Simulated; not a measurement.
# BNH (doublet): one geometry, many settings at distance B1–N2 = 1.098 Å

Aim: run BNH (doublet) at one geometry under a spread of methods and options, and see what each costs and gives.

The runs use an electronic-structure code, Gaussian basis; the settings change from run to run.

24 further runs of the same task are left out: 5 for a known fault of the program, 16 that didn't finish, 3 set aside as unsound or not needed.

### 1 The system

The geometry derives from a PBE0/def2-TZVP stationary point (not a proven minimum). One bond is set to the value named and the two fragments are kept rigid.

3 atoms, charge 0, spin multiplicity 2.

Atoms are counted from 1 here; the program's logs count them from 0.

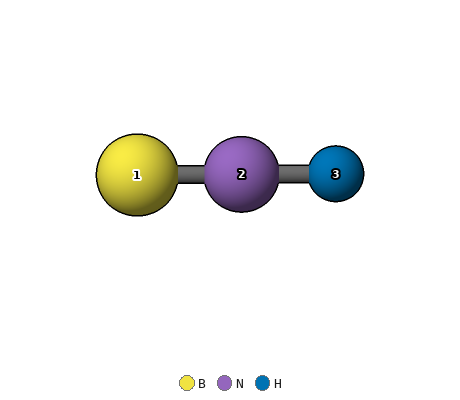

The structure; boron yellow, nitrogen purple, hydrogen blue; atoms are numbered from 1 in the order of the file.

Coordinates:

```tsv
atom	x (Å)	y (Å)	z (Å)
B1	0.00000	0.00000	1.06288
N2	0.00000	0.00000	-0.03512
H3	0.00000	0.00000	-1.02776
```

### 2 MRCISD+Q(relaxed)(3,5)/6-31G

The input, in.yaml:

```yaml
crystal:
  periodic: [false, false, false]
  atoms:
    - {symbol: B, position_ang: [0.000000, 0.000000, 1.062880]}
    - {symbol: N, position_ang: [0.000000, 0.000000, -0.035120]}
    - {symbol: H, position_ang: [0.000000, 0.000000, -1.027759]}
basis:
  gaussian: {orbitals: 6-31G}
magnetization: {spin_polarized: false, initial_magnetization: 1}
correlation: {method: fic_mrcisd_q_relaxed, electrons: outside_noble_gas, active_space: {window: {electrons: 3, orbitals: 5}, states: [{multiplicity: 2, weights: [1, 0.5, 0.5, 1]}], root: 0}}
```

Run with:

```sh
dft run in.yaml --threads 1 --pin off --events-out ev --progress --plain --max-ram 2393MiB
```

The log of the run:

```text
Functional definition: HF
  name "HF"
  cite "Fock, Z. Phys. 61, 126 (1930) doi:10.1007/BF01340294"
  parent pbe
  exchange = exact_x
  correlation = 0
449 factors; integrals over basis functions are off by at most 1.1e-7 eV
mean field evaluation 1: about -2162.3086 eV, gradient 3.4e1 eV
mean field evaluation 2: about -2162.3138 eV, gradient 3.4e1 eV
mean field evaluation 4: about -2165.3751 eV, gradient 2.0e0 eV
mean field evaluation 8: about -2165.3975 eV, gradient 2.2e-5 eV
mean field -2165.39745598 eV, -79.5768887481 hartree, gradient 1.7e-6 eV, S^2 0.750000; 0 other end points of the search recorded, 0 dependent functions left out
reference -2165.39745598 eV, -79.5768887481 hartree; 7, 6 occupied and 13, 14 virtual orbitals, 449 factors
state -2165.89290474 eV, -79.5950961541 hartree
state -2161.88371925 eV, -79.4477613050 hartree
state -2157.28024065 eV, -79.2785865868 hartree
state -2157.21211078 eV, -79.2760828604 hartree
contracted CI cycle   1: correlation -0.00000000 eV, -0.0000000000 hartree, residual 1.65e1 eV
contracted CI cycle   2: correlation -3.33434238 eV, -0.1225348223 hartree, residual 3.82e0 eV
contracted CI cycle   3: correlation -3.58937963 eV, -0.1319072683 hartree, residual 1.44e0 eV
contracted CI cycle   4: correlation -3.62893378 eV, -0.1333608566 hartree, residual 5.27e-1 eV
contracted CI cycle   5: correlation -3.63375030 eV, -0.1335378604 hartree, residual 2.01e-1 eV
contracted CI cycle   6: correlation -3.63443209 eV, -0.1335629159 hartree, residual 6.59e-2 eV
contracted CI cycle   7: correlation -3.63450914 eV, -0.1335657473 hartree, residual 2.11e-2 eV
contracted CI cycle   8: correlation -3.63451575 eV, -0.1335659903 hartree, residual 6.72e-3 eV
contracted CI cycle   9: correlation -3.63451650 eV, -0.1335660179 hartree, residual 1.90e-3 eV
contracted CI cycle  10: correlation -3.63451656 eV, -0.1335660201 hartree, residual 4.56e-4 eV
state -2165.89290474 eV, -79.5950961541 hartree; corrected -2169.78592951 eV, -79.7381621759 hartree
contracted CI cycle   1: correlation 0.00000000 eV, 0.0000000000 hartree, residual 1.56e1 eV
contracted CI cycle   2: correlation -3.03574902 eV, -0.1115617187 hartree, residual 3.31e0 eV
contracted CI cycle   3: correlation -3.20839552 eV, -0.1179063607 hartree, residual 1.34e0 eV
contracted CI cycle   4: correlation -3.24050503 eV, -0.1190863634 hartree, residual 4.89e-1 eV
contracted CI cycle   5: correlation -3.24494015 eV, -0.1192493509 hartree, residual 1.46e-1 eV
contracted CI cycle   6: correlation -3.24542176 eV, -0.1192670499 hartree, residual 6.35e-2 eV
contracted CI cycle   7: correlation -3.24550466 eV, -0.1192700962 hartree, residual 3.07e-2 eV
contracted CI cycle   8: correlation -3.24552456 eV, -0.1192708275 hartree, residual 1.43e-2 eV
contracted CI cycle   9: correlation -3.24552878 eV, -0.1192709827 hartree, residual 5.82e-3 eV
contracted CI cycle  10: correlation -3.24552952 eV, -0.1192710099 hartree, residual 2.18e-3 eV
contracted CI cycle  11: correlation -3.24552962 eV, -0.1192710136 hartree, residual 8.20e-4 eV
state -2161.88371925 eV, -79.4477613050 hartree; corrected -2165.30394368 eV, -79.5734522345 hartree
contracted CI cycle   1: correlation 0.00000000 eV, 0.0000000000 hartree, residual 1.49e1 eV
contracted CI cycle   2: correlation -2.72627624 eV, -0.1001888038 hartree, residual 2.69e0 eV
contracted CI cycle   3: correlation -2.84423183 eV, -0.1045235917 hartree, residual 8.56e-1 eV
contracted CI cycle   4: correlation -2.85856071 eV, -0.1050501684 hartree, residual 2.64e-1 eV
contracted CI cycle   5: correlation -2.85998157 eV, -0.1051023843 hartree, residual 9.10e-2 eV
contracted CI cycle   6: correlation -2.86018192 eV, -0.1051097468 hartree, residual 4.94e-2 eV
contracted CI cycle   7: correlation -2.86026491 eV, -0.1051127966 hartree, residual 3.28e-2 eV
contracted CI cycle   8: correlation -2.86029683 eV, -0.1051139699 hartree, residual 1.52e-2 eV
contracted CI cycle   9: correlation -2.86030222 eV, -0.1051141676 hartree, residual 5.33e-3 eV
contracted CI cycle  10: correlation -2.86030294 eV, -0.1051141943 hartree, residual 2.33e-3 eV
contracted CI cycle  11: correlation -2.86030314 eV, -0.1051142017 hartree, residual 1.45e-3 eV
state -2157.28024065 eV, -79.2785865868 hartree; corrected -2160.27028854 eV, -79.3884688199 hartree
contracted CI cycle   1: correlation 0.00000000 eV, 0.0000000000 hartree, residual 1.61e1 eV
contracted CI cycle   2: correlation -3.44820835 eV, -0.1267193197 hartree, residual 3.75e0 eV
contracted CI cycle   3: correlation -3.80009465 eV, -0.1396509027 hartree, residual 2.32e0 eV
contracted CI cycle   4: correlation -4.12170274 eV, -0.1514697819 hartree, residual 2.95e0 eV
contracted CI cycle   5: correlation -2.65090526 eV, -0.0974189715 hartree, residual 4.62e0 eV
contracted CI cycle   6: correlation -3.01964435 eV, -0.1109698830 hartree, residual 1.43e0 eV
contracted CI cycle   7: correlation -3.08040016 eV, -0.1132026179 hartree, residual 7.20e-1 eV
contracted CI cycle   8: correlation -3.09248639 eV, -0.1136467785 hartree, residual 4.91e-1 eV
contracted CI cycle   9: correlation -3.11660841 eV, -0.1145332465 hartree, residual 1.36e0 eV
contracted CI cycle  10: correlation -3.08154257 eV, -0.1132446006 hartree, residual 4.36e-1 eV
contracted CI cycle  11: correlation -3.08590088 eV, -0.1134047655 hartree, residual 1.56e-1 eV
contracted CI cycle  12: correlation -3.08649832 eV, -0.1134267212 hartree, residual 7.85e-2 eV
contracted CI cycle  13: correlation -3.08671342 eV, -0.1134346258 hartree, residual 6.49e-2 eV
contracted CI cycle  14: correlation -3.08745116 eV, -0.1134617373 hartree, residual 3.05e-1 eV
contracted CI cycle  15: correlation -3.08651575 eV, -0.1134273618 hartree, residual 5.79e-2 eV
contracted CI cycle  16: correlation -3.08658085 eV, -0.1134297543 hartree, residual 2.37e-2 eV
contracted CI cycle  17: correlation -3.08659336 eV, -0.1134302139 hartree, residual 1.00e-2 eV
contracted CI cycle  18: correlation -3.08659639 eV, -0.1134303253 hartree, residual 6.15e-3 eV
contracted CI cycle  19: correlation -3.08661498 eV, -0.1134310085 hartree, residual 7.59e-2 eV
contracted CI cycle  20: correlation -3.08659436 eV, -0.1134302507 hartree, residual 4.74e-3 eV
contracted CI cycle  21: correlation -3.08659488 eV, -0.1134302695 hartree, residual 1.95e-3 eV
contracted CI cycle  22: correlation -3.08659497 eV, -0.1134302729 hartree, residual 1.01e-3 eV
contracted CI cycle  23: correlation -3.08659500 eV, -0.1134302742 hartree, residual 7.79e-4 eV
contracted CI cycle  24: correlation -3.08659522 eV, -0.1134302821 hartree, residual 6.90e-3 eV
contracted CI cycle  25: correlation -3.08659498 eV, -0.1134302732 hartree, residual 5.66e-4 eV
contracted CI cycle  26: correlation -3.08659498 eV, -0.1134302735 hartree, residual 2.21e-4 eV
contracted CI cycle  27: correlation -3.08659498 eV, -0.1134302735 hartree, residual 1.12e-4 eV
contracted CI cycle  28: correlation -3.08659498 eV, -0.1134302735 hartree, residual 8.78e-5 eV
contracted CI cycle  29: correlation -3.08659499 eV, -0.1134302737 hartree, residual 1.47e-3 eV
contracted CI cycle  30: correlation -3.08659498 eV, -0.1134302735 hartree, residual 7.18e-5 eV
contracted CI cycle  31: correlation -3.08659498 eV, -0.1134302735 hartree, residual 2.77e-5 eV
contracted CI cycle  32: correlation -3.08659498 eV, -0.1134302735 hartree, residual 1.09e-5 eV
state -2157.21211078 eV, -79.2760828604 hartree; corrected -2161.69071970 eV, -79.4406687022 hartree
Total energy: -2169.78592951 eV, -79.7381621759 hartree
```

Wall time 1.7 s (1 thread of Arm Neoverse V2, shared host).

From the report: 14 determinants; active occupations (of the averaged states) 1.62, 0.82, 0.50, 0.06, 0.00.

### 3 CISD/pcseg-2

The input, in.yaml:

```yaml
crystal:
  periodic: [false, false, false]
  atoms:
    - {symbol: B, position_ang: [0.000000, 0.000000, 1.062880]}
    - {symbol: N, position_ang: [0.000000, 0.000000, -0.035120]}
    - {symbol: H, position_ang: [0.000000, 0.000000, -1.027759]}
basis:
  gaussian: {orbitals: pcseg-2}
magnetization: {spin_polarized: false, initial_magnetization: 1}
correlation: {active_space: {ras: {orbitals: [4, 1, 67], electrons: 9, max_holes: 2, max_particles: 2}, fixed_orbitals: true}}
accuracy: high
scf: {lower_state_search: off}
```

Launched as before.

The log of the run:

```text
Functional definition: HF
  name "HF"
  cite "Fock, Z. Phys. 61, 126 (1930) doi:10.1007/BF01340294"
  parent pbe
  exchange = exact_x
  correlation = 0
these checks for a lower state are left out or cut short: stability, starts, cluster_reference, orbital_swaps, neighbouring_geometries, increment
1077 factors; integrals over basis functions are off by at most 3.5e-9 eV
mean field evaluation 1: about -2163.0887 eV, gradient 4.2e1 eV
mean field evaluation 2: about -2163.1022 eV, gradient 4.2e1 eV
mean field evaluation 4: about -2167.1314 eV, gradient 2.8e0 eV
mean field evaluation 8: about -2167.1709 eV, gradient 8.4e-5 eV
mean field -2167.17088763 eV, -79.6420611593 hartree, gradient 1.3e-8 eV, S^2 0.750000; 0 other end points of the search recorded, 0 dependent functions left out
reference -2167.17088763 eV, -79.6420611593 hartree; 7, 6 occupied and 67, 68 virtual orbitals, 1077 factors
state -2174.15513740 eV, -79.8987276042 hartree
Total energy: -2174.15513740 eV, -79.8987276042 hartree
Checks for a lower state left out: stability, starts, cluster_reference, orbital_swaps, neighbouring_geometries, increment
```

It took 4.5 s on 1 thread of Arm Neoverse V2, shared host.

From the report: 49,479 determinants.

### 4 CASSCF(3,4)/6-31G

The input, in.yaml:

```yaml
crystal:
  periodic: [false, false, false]
  atoms:
    - {symbol: B, position_ang: [0.000000, 0.000000, 1.062880]}
    - {symbol: N, position_ang: [0.000000, 0.000000, -0.035120]}
    - {symbol: H, position_ang: [0.000000, 0.000000, -1.027759]}
basis:
  gaussian: {orbitals: 6-31G}
magnetization: {spin_polarized: false, initial_magnetization: 1}
correlation: {active_space: {window: {electrons: 3, orbitals: 4}}}
accuracy: high
```

Launched as before.

The log of the run:

```text
Functional definition: HF
  name "HF"
  cite "Fock, Z. Phys. 61, 126 (1930) doi:10.1007/BF01340294"
  parent pbe
  exchange = exact_x
  correlation = 0
464 factors; integrals over basis functions are off by at most 3.5e-9 eV
mean field evaluation 1: about -2162.3086 eV, gradient 3.4e1 eV
mean field evaluation 2: about -2162.3138 eV, gradient 3.4e1 eV
mean field evaluation 4: about -2165.3751 eV, gradient 2.0e0 eV
mean field evaluation 8: about -2165.3975 eV, gradient 2.2e-5 eV
mean field -2165.39745596 eV, -79.5768887473 hartree, gradient 1.9e-8 eV, S^2 0.750000; 0 other end points of the search recorded, 0 dependent functions left out
reference -2165.39745596 eV, -79.5768887473 hartree; 7, 6 occupied and 13, 14 virtual orbitals, 464 factors
state -2165.99219723 eV, -79.5987450861 hartree
Total energy: -2165.99219723 eV, -79.5987450861 hartree
```

It took 0.54 s on 1 thread of Arm Neoverse V2, shared host.

From the report: 24 determinants; active occupations 1.96, 1.00, 0.04, 0.00.

### 5 MRCISD+Q(3,4)/cc-pVDZ

Edit in.yaml of step 4 so:

```diff
@@ -7,5 +7,4 @@
 basis:
-  gaussian: {orbitals: 6-31G}
+  gaussian: {orbitals: cc-pVDZ}
 magnetization: {spin_polarized: false, initial_magnetization: 1}
-correlation: {active_space: {window: {electrons: 3, orbitals: 4}}}
-accuracy: high
+correlation: {method: fic_mrcisd_q, electrons: outside_noble_gas, active_space: {window: {electrons: 3, orbitals: 4}}}
```

Same command.

The log of the run:

```text
Functional definition: HF
  name "HF"
  cite "Fock, Z. Phys. 61, 126 (1930) doi:10.1007/BF01340294"
  parent pbe
  exchange = exact_x
  correlation = 0
313 factors; integrals over basis functions are off by at most 1.3e-3 eV
mean field evaluation 1: about -2163.1169 eV, gradient 3.6e1 eV
mean field evaluation 2: about -2163.1177 eV, gradient 3.6e1 eV
mean field evaluation 4: about -2166.3888 eV, gradient 2.3e0 eV
mean field evaluation 8: about -2166.4183 eV, gradient 5.3e-5 eV
mean field -2166.41832164 eV, -79.6144048693 hartree, gradient 1.5e-6 eV, S^2 0.750000; 0 other end points of the search recorded, 0 dependent functions left out
reference -2166.41832164 eV, -79.6144048693 hartree; 7, 6 occupied and 26, 27 virtual orbitals, 313 factors
state -2167.01278455 eV, -79.6362509781 hartree
contracted CI cycle   1: correlation 0.00000000 eV, 0.0000000000 hartree, residual 2.24e1 eV
contracted CI cycle   2: correlation -5.08315536 eV, -0.1868025139 hartree, residual 4.19e0 eV
contracted CI cycle   3: correlation -5.31487087 eV, -0.1953179019 hartree, residual 1.12e0 eV
contracted CI cycle   4: correlation -5.33302526 eV, -0.1959850635 hartree, residual 3.04e-1 eV
contracted CI cycle   5: correlation -5.33433801 eV, -0.1960333060 hartree, residual 8.52e-2 eV
contracted CI cycle   6: correlation -5.33443347 eV, -0.1960368144 hartree, residual 2.39e-2 eV
contracted CI cycle   7: correlation -5.33444091 eV, -0.1960370876 hartree, residual 7.16e-3 eV
contracted CI cycle   8: correlation -5.33444161 eV, -0.1960371132 hartree, residual 2.14e-3 eV
contracted CI cycle   9: correlation -5.33444167 eV, -0.1960371156 hartree, residual 6.46e-4 eV
state -2167.01278455 eV, -79.6362509781 hartree; corrected -2172.73836263 eV, -79.8466620917 hartree
Total energy: -2172.73836263 eV, -79.8466620917 hartree
```

Wall time 0.78 s (1 thread of Arm Neoverse V2, shared host).

From the report: 12 determinants; active occupations 1.96, 1.00, 0.03, 0.00.

(Continued in part 2 of 2.)
